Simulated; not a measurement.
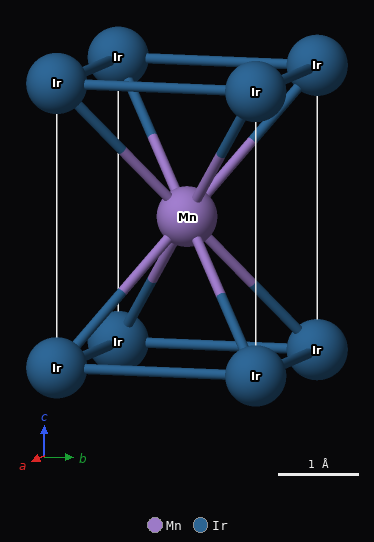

The input geometry (ball-and-stick view of the cell of the calculation, seen slightly off an axis).

# Elastic-constant calculation of MnIr (part 1 of 2)

- system: MnIr (P4/mmm, 2 atoms in the cell)
- method: DFT PBEsol, scalar-relativistic, plane waves, PAW, spin-polarised

The structure derives from an entry of the Crystallography Open Database. It belongs to a series of runs on one base structure; here: response run with elthr1e-06. Figures and captions count atoms from 1; the log counts them from 0 in places.

Output:
```
Warning: elastic: scf.convergence.dr2_threshold = 1e-6 eV (typed) is looser than the 1e-10 eV advised at elastic.amplitude = 2e-3. Elastic constants divide stress differences by the amplitude, so a small SCF error in a stress becomes a large one in a constant, unseen in the output: at amplitude 2e-3 the clamped-ion constants of small cells erred by tens of per cent at 1e-7 eV and about one at 1e-10. Remove the key (the batch's default is 1e-13 eV) or set it to 1e-10 eV or tighter; if the SCF cannot reach that, raise elastic.amplitude (its page has the limits): up to 8e-3 the advised threshold grows with its square
Warning: scf.convergence.dr2_threshold = 1e-6 eV is looser than this run's default, which is 1e-7 eV or tighter. The error in the forces grows as the threshold's square root, so leave the key out unless less accurate forces are enough
Engine: dft, x86_64-unknown-linux-gnu
Pseudopotentials: kind: paw
Pseudopotential: Mn, paw, valence charge 15, recommended cutoff 420 eV (normal), Mn.paw
Pseudopotential: Ir, paw, valence charge 17, recommended cutoff 420 eV (normal), Ir.paw
Functional definition: PBEsol
  exchange = pbesol_x
  correlation = pbesol_c
Crystal: 2 atoms, lattice volume = 24.885 Å³
Basis set: ecut = 420 eV, 505 PW (Γ), exchange–correlation on 36×36×50 points (8 copies of the dense FFT grid, shifted against one another)
Bands: 21, of which v1, the nominal top of the filled ones, is band 16 counted from 1 (15 counted from 0)
Symmetry: 16 space group operations
Space group: P4/mmm (ITA 123), of the structure as read, at distance tolerance 2.9e-5 Å
Magnetic group: BNS 123.339 (UNI 999), of the structure as read, at distance tolerance 2.9e-5 Å
k-points: 315 of 3072
Non-local potential: Mn, projectors of the file, l = 0: 3, l = 1: 2, l = 2: 3, l = 3: 1
Non-local potential: Ir, projectors of the file, l = 0: 3, l = 1: 2, l = 2: 2, l = 3: 1
PAW form: soft (Blöchl's): semilocal exchange-correlation on the pseudo side does not see the compensation charge
PAW frozen core: Mn, regenerated for the run's functional, and the local potential with it (the file was generated under x = pbe(κ = 0.804, μ = 0.2195149727645171), c = pbe(β = 0.06672455060314922))
PAW frozen core: Ir, regenerated for the run's functional, and the local potential with it (the file was generated under x = pbe(κ = 0.804, μ = 0.2195149727645171), c = pbe(β = 0.06672455060314922))
PAW one-centre angular grid: Mn, 590 points (default); XC on 64 Gauss nodes
PAW one-centre angular grid: Ir, 590 points (default); XC on 64 Gauss nodes
Initial density: superposition of atomic densities (chi_scale 0.1, normalization cell)
Starting moments: Σ|m| = 1.31 μB on 1 of 2 sites
Initial wavefunctions: pseudopotential atomic-orbital guess
Functional: x = pbesol(κ = 0.804, μ = 0.12345679012345678), c = pbesol(β = 0.046)
SCF 1 converged in 12 iterations: F = -15668.120169 eV  dr2 = 3.17e-10
  greatest PAW one-centre occupation: 1.000 electrons in one spin orbital (limit 2), on the Mn atom at site 0 (counted from 0), in its partial waves of l = 0
a single point of the input's cell can leave the moments in the input for a lower state (scf.lower_state_search): this run first made a single point of its cell. This run's own SCFs start from the density of the state that the single point found, with the moments in the input. The single point stayed on the moments in the input.
Initial density: read from a saved state, or passed on in memory by an earlier SCF of this step, an earlier step, the calling program or the single point that the run made first
Stability of the state it starts from, as read at its close in the collinear treatment: not read negative (Ritz values of 1 − χ₀K, real part plus size of imaginary part, from 0.35 to 0.90, by its mixing steps under the symmetry group of the SCF that read it); its run was given moments
Starting moments: Σ|m| = 1.31 μB on 1 of 2 sites; this step starts from the density that it was given
iter 1 solved again at ethr=4.57e-9 eV; its pass at ethr=3.10e-3 eV (dr2=1.46e-6 eV) is discarded
SCF iter   1: F=—  HF=-15668.120169 eV  |F-HF|=—  |Δ(HF+E_count)|=         —  Δρ=7.46e-7 (↑7.46e-7 ↓4.87e-7)  dr2=1.24e-10  dr2_m=5.56e-11  M=1.101 μB ∫|m|=1.357 μB  β_m=0.65  ethr=4.57e-9  ⟨swp⟩=3.4  Hψ=91381  notcnv=0
preconditioner: auto → none  [metal: Δε(μ)=0.006 eV  Ē_g=7.210 eV  σ=0.200 eV  W_gap=0.02  n_scr=2 (ndim 8)  ℏωp=29.8 eV  f_vac=0.000  D(μ)=1.89/eV (n_scr^D=20)]
SCF iter   2: F=-15668.120169 eV  HF=-15668.120169 eV  |F-HF|=3.82e-11  |Δ(HF+E_count)|=   1.66e-9  Δρ=6.23e-7 (↑6.23e-7 ↓3.37e-7)  dr2=6.55e-11  dr2_m=2.48e-11  M=1.101 μB ∫|m|=1.357 μB  ethr=1.00e-12  ⟨swp⟩=2.3  Hψ=52964  notcnv=0
SCF 2 converged in 2 iterations: F = -15668.120169 eV  dr2 = 6.55e-11
Crystal: 2 atoms, lattice volume = 24.835 Å³
Symmetry: 8 space group operations
k-points: 567 of 3072
Initial density: handed on by an earlier stage of this run
Initial wavefunctions: those handed on with the density
iter 1 solved again at ethr=1.60e-7 eV; its pass at ethr=3.10e-3 eV (dr2=5.11e-5 eV) is discarded
SCF iter   1: F=—  HF=-15668.119958 eV  |F-HF|=—  |Δ(HF+E_count)|=         —  Δρ=3.51e-4 (↑2.58e-4 ↓3.51e-4)  dr2=5.07e-5  dr2_m=1.42e-5  M=1.098 μB ∫|m|=1.354 μB  β_m=0.30  ethr=1.60e-7  ⟨swp⟩=2.2  Hψ=112934  notcnv=0  defer=7
preconditioner: auto → none  [metal: Δε(μ)=0.004 eV  Ē_g=7.227 eV  σ=0.200 eV  W_gap=0.01  n_scr=6 (ndim 8)  ℏωp=29.8 eV  f_vac=0.000  D(μ)=1.89/eV (n_scr^D=20)]
SCF iter   2: F=—  HF=-15668.119971 eV  |F-HF|=—  |Δ(HF+E_count)|=   1.29e-5  Δρ=6.58e-4 (↑6.58e-4 ↓3.04e-4)  dr2=2.65e-4  dr2_m=1.05e-5  M=1.098 μB ∫|m|=1.353 μB  β_m=0.30  ethr=1.58e-7  ⟨swp⟩=2.0  Hψ=32230  notcnv=0  defer=7
SCF iter   3: F=—  HF=-15668.119960 eV  |F-HF|=—  |Δ(HF+E_count)|=   1.13e-5  Δρ=4.43e-4 (↑1.62e-4 ↓4.43e-4)  dr2=1.02e-4  dr2_m=8.47e-6  M=1.097 μB ∫|m|=1.353 μB  β_m=0.11  ethr=1.58e-7  ⟨swp⟩=2.1  Hψ=32793  notcnv=0  defer=7
SCF iter   4: F=—  HF=-15668.119954 eV  |F-HF|=—  |Δ(HF+E_count)|=   5.39e-6  Δρ=2.77e-4 (↑1.25e-4 ↓2.77e-4)  dr2=1.85e-5  dr2_m=7.62e-6  M=1.097 μB ∫|m|=1.353 μB  β_m=0.10  ethr=1.58e-7  ⟨swp⟩=1.0  Hψ=23545  notcnv=0  defer=7
SCF iter   5: F=—  HF=-15668.119955 eV  |F-HF|=—  |Δ(HF+E_count)|=   1.69e-7  Δρ=1.74e-4 (↑1.29e-4 ↓1.74e-4)  dr2=1.29e-6  dr2_m=5.05e-6  M=1.096 μB ∫|m|=1.352 μB  β_m=0.16  ethr=5.78e-8  ⟨swp⟩=1.0  Hψ=23545  notcnv=0  defer=7
SCF iter   6: F=—  HF=-15668.119957 eV  |F-HF|=—  |Δ(HF+E_count)|=   2.43e-6  Δρ=7.94e-5 (↑7.94e-5 ↓6.83e-5)  dr2=5.42e-8  dr2_m=1.23e-6  M=1.094 μB ∫|m|=1.349 μB  β_m=0.32  ethr=3.12e-9  ⟨swp⟩=4.6  Hψ=84619  notcnv=0
iter 7 did not close the SCF: its close was put off for a magnetic moment that had not settled (scf_convergence_deferred on its scf_iter line)
SCF iter   7: F=-15668.119958 eV  HF=-15668.119958 eV  |F-HF|=2.86e-8  |Δ(HF+E_count)|=   6.68e-7  Δρ=2.60e-5 (↑2.60e-5 ↓1.47e-5)  dr2=5.03e-8  dr2_m=8.11e-8  M=1.093 μB ∫|m|=1.347 μB  β_m=0.59  ethr=1.69e-10  ⟨swp⟩=4.4  Hψ=83283  notcnv=0
SCF iter   8: F=-15668.119958 eV  HF=-15668.119958 eV  |F-HF|=3.45e-8  |Δ(HF+E_count)|=   7.20e-8  Δρ=1.35e-5 (↑1.35e-5 ↓9.68e-6)  dr2=5.46e-8  dr2_m=1.74e-8  M=1.093 μB ∫|m|=1.347 μB  ethr=1.57e-10  ⟨swp⟩=2.0  Hψ=79717  notcnv=0
SCF 3 converged in 8 iterations: F = -15668.119958 eV  dr2 = 5.46e-8
Crystal: 2 atoms, lattice volume = 24.935 Å³
iter 1 solved again at ethr=3.81e-10 eV; its pass at ethr=3.10e-3 eV (dr2=1.22e-7 eV) is discarded
SCF iter   1: F=—  HF=-15668.119960 eV  |F-HF|=—  |Δ(HF+E_count)|=         —  Δρ=2.46e-5 (↑2.46e-5 ↓2.44e-5)  dr2=1.22e-7  dr2_m=1.58e-8  M=1.109 μB ∫|m|=1.367 μB  β_m=0.30  ethr=3.81e-10  ⟨swp⟩=1.8  Hψ=106874  notcnv=0  defer=2
preconditioner: auto → none  [metal: Δε(μ)=0.005 eV  Ē_g=7.195 eV  σ=0.200 eV  W_gap=0.01  n_scr=6 (ndim 8)  ℏωp=29.7 eV  f_vac=0.000  D(μ)=1.89/eV (n_scr^D=20)]
SCF iter   2: F=-15668.119959 eV  HF=-15668.119960 eV  |F-HF|=7.51e-7  |Δ(HF+E_count)|=   1.18e-7  Δρ=3.12e-5 (↑2.74e-5 ↓3.12e-5)  dr2=8.42e-7  dr2_m=8.51e-9  M=1.109 μB ∫|m|=1.367 μB  ethr=3.80e-10  ⟨swp⟩=4.1  Hψ=73951  notcnv=0
SCF 4 converged in 2 iterations: F = -15668.119959 eV  dr2 = 8.42e-7
iter 1 solved again at ethr=1.36e-7 eV; its pass at ethr=3.10e-3 eV (dr2=4.35e-5 eV) is discarded
SCF iter   1: F=—  HF=-15668.120011 eV  |F-HF|=—  |Δ(HF+E_count)|=         —  Δρ=3.39e-4 (↑1.99e-4 ↓3.39e-4)  dr2=4.32e-5  dr2_m=1.13e-5  M=1.099 μB ∫|m|=1.353 μB  β_m=0.30  ethr=1.36e-7  ⟨swp⟩=2.2  Hψ=62896  notcnv=0  defer=5
preconditioner: auto → none  [metal: Δε(μ)=0.007 eV  Ē_g=7.226 eV  σ=0.200 eV  W_gap=0.02  n_scr=6 (ndim 8)  ℏωp=29.8 eV  f_vac=0.000  D(μ)=1.89/eV (n_scr^D=20)]
SCF iter   2: F=—  HF=-15668.120027 eV  |F-HF|=—  |Δ(HF+E_count)|=   1.65e-5  Δρ=6.67e-4 (↑6.67e-4 ↓3.04e-4)  dr2=2.84e-4  dr2_m=8.64e-6  M=1.099 μB ∫|m|=1.353 μB  β_m=0.30  ethr=1.35e-7  ⟨swp⟩=2.0  Hψ=18035  notcnv=0  defer=5
SCF iter   3: F=—  HF=-15668.120010 eV  |F-HF|=—  |Δ(HF+E_count)|=   1.69e-5  Δρ=3.41e-4 (↑8.29e-5 ↓3.41e-4)  dr2=4.32e-5  dr2_m=6.83e-6  M=1.099 μB ∫|m|=1.353 μB  β_m=0.15  ethr=1.35e-7  ⟨swp⟩=2.1  Hψ=18095  notcnv=0  defer=5
SCF iter   4: F=—  HF=-15668.120008 eV  |F-HF|=—  |Δ(HF+E_count)|=   2.04e-6  Δρ=1.91e-4 (↑1.27e-4 ↓1.91e-4)  dr2=3.04e-6  dr2_m=5.44e-6  M=1.098 μB ∫|m|=1.352 μB  β_m=0.09  ethr=1.35e-7  ⟨swp⟩=1.0  Hψ=13080  notcnv=0  defer=5
SCF iter   5: F=—  HF=-15668.120009 eV  |F-HF|=—  |Δ(HF+E_count)|=   8.43e-7  Δρ=1.35e-4 (↑1.17e-4 ↓1.35e-4)  dr2=1.82e-7  dr2_m=3.58e-6  M=1.098 μB ∫|m|=1.351 μB  β_m=0.11  ethr=3.12e-9  ⟨swp⟩=3.1  Hψ=48996  notcnv=0
SCF iter   6: F=—  HF=-15668.120010 eV  |F-HF|=—  |Δ(HF+E_count)|=   1.22e-6  Δρ=8.38e-5 (↑8.35e-5 ↓8.38e-5)  dr2=3.09e-8  dr2_m=1.59e-6  M=1.097 μB ∫|m|=1.350 μB  β_m=0.27  ethr=5.70e-10  ⟨swp⟩=4.2  Hψ=45083  notcnv=0
SCF iter   7: F=-15668.120011 eV  HF=-15668.120011 eV  |F-HF|=1.28e-8  |Δ(HF+E_count)|=   9.63e-7  Δρ=1.16e-5 (↑1.14e-5 ↓1.16e-5)  dr2=2.54e-8  dr2_m=2.09e-8  M=1.095 μB ∫|m|=1.347 μB  ethr=9.66e-11  ⟨swp⟩=4.5  Hψ=44830  notcnv=0
SCF 5 converged in 7 iterations: F = -15668.120011 eV  dr2 = 2.54e-8
iter 1 solved again at ethr=4.27e-10 eV; its pass at ethr=3.10e-3 eV (dr2=1.37e-7 eV) is discarded
SCF iter   1: F=—  HF=-15668.120009 eV  |F-HF|=—  |Δ(HF+E_count)|=         —  Δρ=4.58e-5 (↑4.45e-5 ↓4.58e-5)  dr2=1.35e-7  dr2_m=1.93e-8  M=1.106 μB ∫|m|=1.367 μB  β_m=0.30  ethr=4.27e-10  ⟨swp⟩=1.8  Hψ=59073  notcnv=0  defer=4
preconditioner: auto → none  [metal: Δε(μ)=0.006 eV  Ē_g=7.195 eV  σ=0.200 eV  W_gap=0.02  n_scr=6 (ndim 8)  ℏωp=29.7 eV  f_vac=0.000  D(μ)=1.89/eV (n_scr^D=20)]
SCF iter   2: F=-15668.120009 eV  HF=-15668.120009 eV  |F-HF|=3.56e-7  |Δ(HF+E_count)|=   3.99e-7  Δρ=3.90e-5 (↑3.79e-5 ↓3.90e-5)  dr2=7.29e-7  dr2_m=1.41e-8  M=1.106 μB ∫|m|=1.367 μB  ethr=4.23e-10  ⟨swp⟩=4.0  Hψ=38127  notcnv=0
SCF 6 converged in 2 iterations: F = -15668.120009 eV  dr2 = 7.29e-7
Symmetry: 4 space group operations
k-points: 882 of 3072
iter 1 solved again at ethr=1.21e-8 eV; its pass at ethr=3.10e-3 eV (dr2=3.89e-6 eV) is discarded
SCF iter   1: F=—  HF=-15668.120092 eV  |F-HF|=—  |Δ(HF+E_count)|=         —  Δρ=1.43e-4 (↑8.07e-5 ↓1.43e-4)  dr2=6.45e-6  dr2_m=1.13e-6  M=1.101 μB ∫|m|=1.357 μB  β_m=0.30  ethr=1.21e-8  ⟨swp⟩=3.1  Hψ=186624  notcnv=0  defer=6
preconditioner: auto → none  [metal: Δε(μ)=0.004 eV  Ē_g=7.210 eV  σ=0.200 eV  W_gap=0.01  n_scr=6 (ndim 8)  ℏωp=29.8 eV  f_vac=0.000  D(μ)=1.89/eV (n_scr^D=20)]
SCF iter   2: F=—  HF=-15668.120091 eV  |F-HF|=—  |Δ(HF+E_count)|=   9.97e-7  Δρ=9.16e-5 (↑5.94e-5 ↓9.16e-5)  dr2=2.08e-6  dr2_m=7.21e-7  M=1.101 μB ∫|m|=1.357 μB  β_m=0.54  ethr=1.21e-8  ⟨swp⟩=1.0  Hψ=36637  notcnv=0  defer=6
iter 3 did not close the SCF: its close was put off for a magnetic moment that had not settled (scf_convergence_deferred on its scf_iter line)
SCF iter   3: F=-15668.120091 eV  HF=-15668.120092 eV  |F-HF|=7.11e-7  |Δ(HF+E_count)|=   1.08e-7  Δρ=3.48e-5 (↑3.37e-5 ↓3.48e-5)  dr2=8.45e-7  dr2_m=1.11e-7  M=1.101 μB ∫|m|=1.357 μB  β_m=0.61  ethr=3.12e-9  ⟨swp⟩=4.2  Hψ=129442  notcnv=0
SCF iter   4: F=—  HF=-15668.120093 eV  |F-HF|=—  |Δ(HF+E_count)|=   1.28e-6  Δρ=1.19e-4 (↑1.19e-4 ↓1.14e-4)  dr2=1.76e-5  dr2_m=4.76e-8  M=1.101 μB ∫|m|=1.357 μB  β_m=0.37  ethr=2.64e-9  ⟨swp⟩=2.0  Hψ=54176  notcnv=0  defer=6  recentre
SCF iter   5: F=-15668.120092 eV  HF=-15668.120092 eV  |F-HF|=1.01e-9  |Δ(HF+E_count)|=   1.23e-6  Δρ=9.24e-6 (↑6.75e-6 ↓9.24e-6)  dr2=9.18e-9  dr2_m=9.86e-9  M=1.101 μB ∫|m|=1.357 μB  ethr=2.64e-9  ⟨swp⟩=3.0  Hψ=143713  notcnv=0
SCF 7 converged in 5 iterations: F = -15668.120092 eV  dr2 = 9.18e-9
iter 1 solved again at ethr=4.78e-11 eV; its pass at ethr=3.10e-3 eV (dr2=1.53e-8 eV) is discarded
```

Timing: the PBEsol elastic-constant run behind this (2 atoms in its input) took 4.2 min on one thread of AMD EPYC 7R43 (Zen 3), with a peak memory of 1.1 GiB. Launch command: `dft run input.yaml --threads 1 --pin off --max-ram 3072MiB --backend cpu --events-out ev --progress --plain --runs-dir out`. The host was shared with other jobs. The program was a development build.
